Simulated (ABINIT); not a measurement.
**GaS (P6_3/mmc): G0W0 with and without spin-orbit coupling**

Wanted: the effect of spin-orbit coupling on the quasiparticle gap of GaS (P6_3/mmc).

Program: ABINIT 10.8.3. Level of theory: PBE and many-body steps on it, plane waves. Results are calculated unless marked as measured.

**The experiments to reproduce.**

- Gap 3.05 eV: direct gap; 77 K; bulk crystal (earlier work) (quoted in “Vapor-liquid-solid growth of highly-mismatched semiconductor nanowires with high-fidelity van der Waals layer stacking”, 2022, arxiv:2211.03366).

- Gap 2.52 eV: optical gap from photocurrent edge; photoconductivity spectroscopy; bulk crystal (thick flake, 300-350 nm, on Au electrodes) (“Growth and Liquid-Phase Exfoliation of GaSe1−xSx Crystals”, 2022, pmc:9605154).

- Gap 2.58 eV: indirect gap from Tauc plot; optical absorption, Tauc plot; 300 K; bulk crystal (layered crystal grown by chemical vapour transport with I2) (“Photoelectric Properties of GaS1−xSex (0 ≤ x ≤ 1) Layered Crystals”, 2024, pmc:11054839).

This is a report of a sequence of runs, with most program output left out.

### Step 1. Set-up

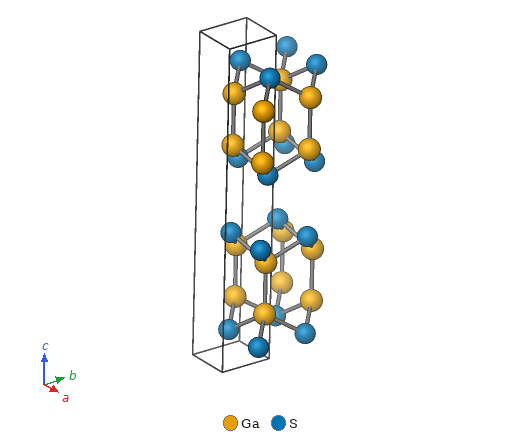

The cell as given, slightly off an axis (gallium orange, sulfur blue). 2×2×1 cells are drawn.

The cell and positions come from the Crystallography Open Database and are kept as given unless a step says otherwise.

### Step 2. Empty states on the mesh, 3×3×1 mesh, 146 bands

This step: ABINIT 10.8.3; DFT, PBE, plane waves, norm-conserving pseudopotentials.

The sums over transitions need many empty states on a uniform mesh; this step solves for them.

run.abi

```
acell 3*1.0 Angstrom
rprim 
  3.585000000019 -0.000000000004 0.000000000000
  -1.792500000006 3.104701072586 0.000000000000
  0.000000000000 0.000000000000 15.500000000000
ntypat 2
znucl 31 16
natom 8
typat 1 1 1 1 2 2 2 2
xred 
  0.333333333333 0.666666666667 0.170000000000
  0.666666666667 0.333333333333 0.670000000000
  0.333333333333 0.666666666667 0.330000000000
  0.666666666667 0.333333333333 0.830000000000
  0.333333333333 0.666666666667 0.600000000000
  0.666666666667 0.333333333333 0.100000000000
  0.333333333333 0.666666666667 0.900000000000
  0.666666666667 0.333333333333 0.400000000000
pp_dirpath "pseudos"
pseudos "Ga.upf, S.upf"
ecut 45
ngkpt 3 3 1
nshiftk 1
shiftk 0 0 0
kptopt 1
chksymbreak 0
iscf -2
irdden 1
istwfk *1
nband 146
nbdbuf 12
tolwfr 1e-09
nstep 60
prtvol 0
indata_prefix "in"
outdata_prefix "out"
tmpdata_prefix "tmp"
```

Run with:

```
$ OMP_NUM_THREADS=2 mpirun -n 3 abinit run.abi > log
```

Wall time 2.3 min (3 MPI ranks of Intel Xeon 6975P-C (Granite Rapids), shared host); peak memory 0.44 GiB.

This step gave:

```yaml
gap: 1.643 eV
k_of_the_valence_top: 0, 0, 0
k_of_the_conduction_bottom: 0, 0, 0
least_direct_gap: 1.643 eV
k_points_computed: 3
lowest_point_of_the_top_converged_band_above_the_valence_top: 28.63 eV
```

On this mesh the gap is 1.643 eV.

The density comes from a self-consistent run that is not shown.

### Step 3. Screening, 3×3×1 mesh, 134 bands, screening to 95.2 eV

The RPA dielectric matrix is built and inverted for each q.

This step: RPA screening on PBE, plane waves, norm-conserving pseudopotentials.

Edit run.abi of step 2 so:

```diff
@@ -26,10 +26,11 @@
 chksymbreak 0
-iscf -2
-irdden 1
 istwfk *1
-nband 146
-nbdbuf 12
-tolwfr 1e-09
-nstep 60
-prtvol 0
+occopt 1
+irdwfk 1
+optdriver 3
+nband 134
+ecuteps 3.5
+inclvkb 0
+awtr 1
+symchi 1
 indata_prefix "in"
```

Run with:

```
$ OMP_NUM_THREADS=1 mpirun -n 8 abinit run.abi > log
```

The job ended after 26 s (8 MPI ranks; peak memory 2.9 GiB).

This step gave:

* ε∞ with local fields, on this mesh, along the program's q direction: 11.41
* the same without local fields: 13.19
* plasma frequency: 29.38 eV
* plane waves in the screening matrix: 355

Local fields lower ε∞ by 14 %. On a Γ-centred mesh this coarse the value itself is usually too large, while a short band sum pulls it down.

### Step 4. Scalar-relativistic

The self-energy is evaluated for the states that the input lists, and the levels follow from it, in one-shot runs by the linearised quasiparticle equation.

This step: G0W0 on PBE, plane waves, norm-conserving pseudopotentials.

Edit run.abi of step 3 so:

```diff
@@ -29,8 +29,15 @@
 irdwfk 1
-optdriver 3
+optdriver 4
 nband 134
+gwcalctyp 0
+ecutsigx 45
+symsigma 1
+nkptgw 1
+kptgw 
+  0.0000000000 0.0000000000 0.0000000000
+bdgw 
+  52 56
 ecuteps 3.5
-inclvkb 0
-awtr 1
-symchi 1
+irdscr 1
+ppmodel 1
 indata_prefix "in"
```

It took 11 s on 8 MPI ranks; peak memory 2.4 GiB; 89 s of CPU time.

Numbers from this step:

```
G0W0 gap on the points computed              : 2.746 eV
starting gap on the mesh                     : 1.643 eV
k of the valence top                         : 0, 0, 0
k of the conduction bottom                   : 0, 0, 0
Z at the valence top                         : 0.79
Z at the conduction bottom                   : 0.805
least direct G0W0 gap on the computed points : 2.746 eV
```

The gap on the mesh goes from 1.64 eV to 2.75 eV, a correction of +1.10 eV.

### Step 5. Empty states on the mesh, 3×3×1 mesh, 294 bands

This step: DFT, PBE with spin-orbit coupling, plane waves, norm-conserving pseudopotentials.

Edit run.abi of step 4 so:

```diff
@@ -21,2 +21,3 @@
 ecut 45
+nspinor 2
 ngkpt 3 3 1
@@ -26,18 +27,10 @@
 chksymbreak 0
+iscf -2
+irdden 1
 istwfk *1
-occopt 1
-irdwfk 1
-optdriver 4
-nband 134
-gwcalctyp 0
-ecutsigx 45
-symsigma 1
-nkptgw 1
-kptgw 
-  0.0000000000 0.0000000000 0.0000000000
-bdgw 
-  52 56
-ecuteps 3.5
-irdscr 1
-ppmodel 1
+nband 294
+nbdbuf 26
+tolwfr 1e-09
+nstep 60
+prtvol 0
 indata_prefix "in"
```

Run with:

```
$ OMP_NUM_THREADS=2 mpirun -n 3 abinit run.abi > log
```

Wall time 17 min (3 MPI ranks); peak memory 0.95 GiB.

This step gave:

```
gap                                                           : 1.642 eV
k of the valence top                                          : 0, 0, 0
k of the conduction bottom                                    : 0, 0, 0
least direct gap                                              : 1.642 eV
k points computed                                             : 3
lowest point of the top converged band, above the valence top : 28.62 eV
```

On this mesh the gap is 1.642 eV.

The density comes from a self-consistent run that is not shown, made with spin-orbit coupling and fully relativistic files.

### Step 6. Screening, 3×3×1 mesh, 268 bands, screening to 95.2 eV

This step: RPA screening on PBE with spin-orbit coupling, plane waves, norm-conserving pseudopotentials.

Edit run.abi of step 5 so:

```diff
@@ -27,10 +27,11 @@
 chksymbreak 0
-iscf -2
-irdden 1
 istwfk *1
-nband 294
-nbdbuf 26
-tolwfr 1e-09
-nstep 60
-prtvol 0
+occopt 1
+irdwfk 1
+optdriver 3
+nband 268
+ecuteps 3.5
+inclvkb 0
+awtr 1
+symchi 1
 indata_prefix "in"
@@ -38 +39,2 @@
 tmpdata_prefix "tmp"
+gwmem 10
```

Run with:

```
$ OMP_NUM_THREADS=1 mpirun -n 8 abinit run.abi > log
```

Wall time 4.1 min (8 MPI ranks); peak memory 2.6 GiB; 33 min of CPU time.

This step gave:

```yaml
eps_infinity_with_local_fields_on_this_mesh_along_the_program_s_q_direction: 11.42
the_same_without_local_fields: 13.21
plasma_frequency: 29.38 eV
plane_waves_in_the_screening_matrix: 355
```

### Step 7. With spin-orbit coupling

This step: G0W0 on PBE with spin-orbit coupling, plane waves, norm-conserving pseudopotentials.

Edit run.abi of step 6 so:

```diff
@@ -30,8 +30,15 @@
 irdwfk 1
-optdriver 3
+optdriver 4
 nband 268
+gwcalctyp 0
+ecutsigx 45
+symsigma 0
+nkptgw 1
+kptgw 
+  0.0000000000 0.0000000000 0.0000000000
+bdgw 
+  105 112
 ecuteps 3.5
-inclvkb 0
-awtr 1
-symchi 1
+irdscr 1
+ppmodel 1
 indata_prefix "in"
```

The job ended after 70 s (8 MPI ranks; peak memory 2.6 GiB).

Numbers from this step:

- G0W0 gap on the points computed: 2.746 eV
- starting gap on the mesh: 1.642 eV
- k of the valence top: 0, 0, 0
- k of the conduction bottom: 0, 0, 0
- Z at the valence top: 0.79
- Z at the conduction bottom: 0.805
- least direct G0W0 gap on the computed points: 2.746 eV

Against G0W0 in ABINIT (3×3×1 mesh, 134 bands, screening to 95.2 eV, Godby-Needs plasmon pole), the gap moves by +0.000 eV.

### Step 8. The runs together

Times are wall times on 8 MPI ranks of Intel Xeon 6975P-C (Granite Rapids), shared host, good to a factor of about two. A run's time includes the screening step that it read.

| run | mesh | bands | screening cutoff (eV) | DFT gap (eV) | gap on the mesh (eV) | direct (eV) | ε∞ used | time |
| --- | --- | --- | --- | --- | --- | --- | --- | --- |
| scalar-relativistic | 3×3×1 | 134 | 95.2 | 1.643 | 2.746 | 2.746 | 11.41 | 38 s |
| with spin-orbit coupling | 3×3×1 | 268 | 95.2 | 1.642 | 2.746 | 2.746 | 11.42 | 5.3 min |

### Step 9. Results

* scalar-relativistic: 2.746 eV
* with spin-orbit coupling: 2.746 eV
* known limits: not at the basis limit; screening head approximate; no spin-orbit coupling in some runs; coarse k mesh

With spin-orbit coupling: no change against scalar-relativistic. Against experiment, by with spin-orbit coupling: the direct gap of 2.75 eV lies −0.30 eV from the measured 3.05 eV (direct, 77 K, quoted 2022); the gap of 2.75 eV lies +0.23 eV from the measured 2.52 eV (optical, 2022); the gap of 2.75 eV lies +0.17 eV from the measured 2.58 eV (indirect, 300 K, 2024). An exciton line or allowed optical edge lies below the quasiparticle gap by the binding energy; a forbidden edge can push the onset above it. These are gaps on the mesh, at modest bands and cutoff. The calculation has static nuclei and no excitons; a measured gap holds zero-point and thermal motion, which mostly lowers it. Bands and cutoff are finite, so the gap is not at the basis limit. The miss can reach some tenths of an eV and take either sign; the mesh is an error of its own. In the G0W0 runs levels were corrected at 1 k point alone, so a gap called «on the mesh» is the least over those, and an edge elsewhere would be missed. The 3×3×1 mesh is coarse for this cell, which bears on the long-range parts of exchange and screening. The long-wavelength limit of the screening leaves out the non-local commutator, which shifts ε∞.

[Paths, hosts, dates, memory and timing lines, banners, echoed tables and standing remarks are left out of the program output.]

[Logs are printed without paths, hosts, clocks, repeated set-up lines and the standing remarks that a program may print on its own settings, such as how far it seeks lower states.]

[Runs of the session that timed out or met a known fault of the program may be left out.]

[Hosts, paths, dates, database ids (printed as entryN), source tags and the programs' standing remarks are cut or masked in the printed files.]

[G0W0 gaps are taken among the corrected bands and points alone; a level outside them can change the order at an edge.]

[Where the unnamed code stands beside ABINIT at settings called matched, ABINIT's density can come from a denser mesh and the files from another edition; pairs whose starting gaps differed by over 0.03 eV were left out, so agreement reads better than it is.]
